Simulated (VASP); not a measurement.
# The band structure of AgI, by element

AgI, cubic, space group F4̄3m (No. 216); a = 6.473 Å. An r²SCAN calculation with spin–orbit coupling by VASP (a plane-wave cutoff of 350 eV and 6 × 6 × 6 k-points). The size of the dots shows how much of each state lies on each element, as shares of the weight projected on atoms.

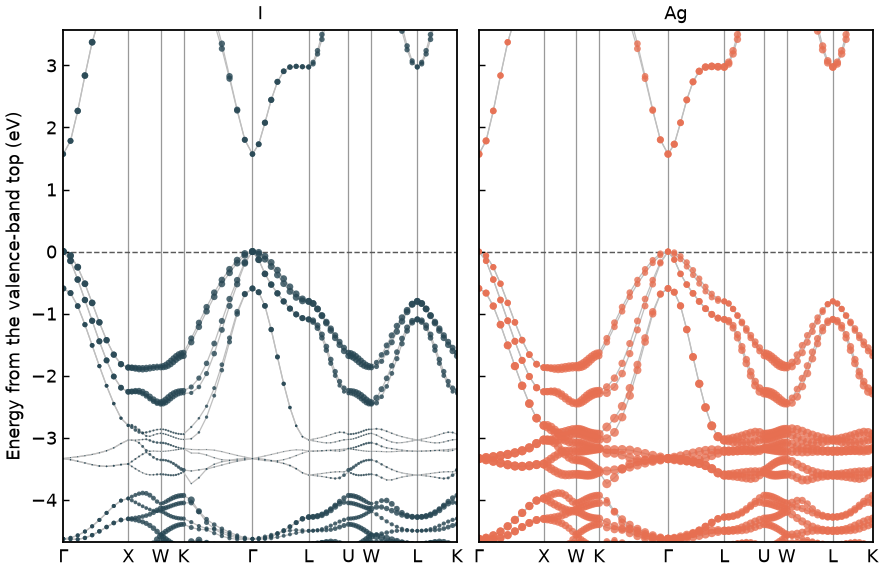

At the valence-band top, at Γ, 56 % of the weight lies on I and 44 % on Ag. At the conduction-band bottom, at Γ, 63 % of the weight lies on Ag and 37 % on I. Both band edges lie at Γ on this path. The gap is 1.57 eV and direct on this path, to within 0.01 eV.

Measured cost: 6.4 min on 4 MPI ranks of AMD EPYC 7R43 (Zen 3), shared host (VASP, SCF and bands, r2SCAN, spin-orbit, AgI, 2 atoms, k-mesh 6×6×6, cutoff 350 eV).
